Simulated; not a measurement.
# Which axis? Three views of AlAu₂

AlAu₂ (space group Pnma, No. 62); a = 6.759 Å, b = 3.242 Å and c = 8.873 Å. The picture shows the structure after relaxing cell and atoms with PBEsol.

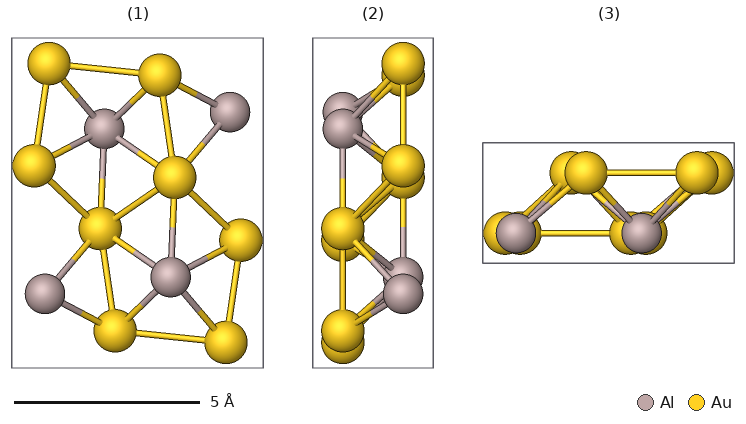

## Questions

1. Panel (1) looks down which axis?
2. Panel (2) looks down which axis?
3. Panel (3) looks down which axis?

## Answers

1. Down b: its outline is spanned by a and c (6.76 by 8.87 Å), which the scale bar confirms.
2. Down a: its outline is spanned by b and c (3.24 by 8.87 Å), which the scale bar confirms.
3. Down c: its outline is spanned by a and b (6.76 by 3.24 Å), which the scale bar confirms.

The run says nothing on whether this crystal structure is the stable one.

Run time: 2.2 min on 4 threads of Arm Neoverse V2, shared host (cell relaxation, PBEsol, AlAu2, 12 atoms, k-mesh 6×10×4, cutoff 420 eV).
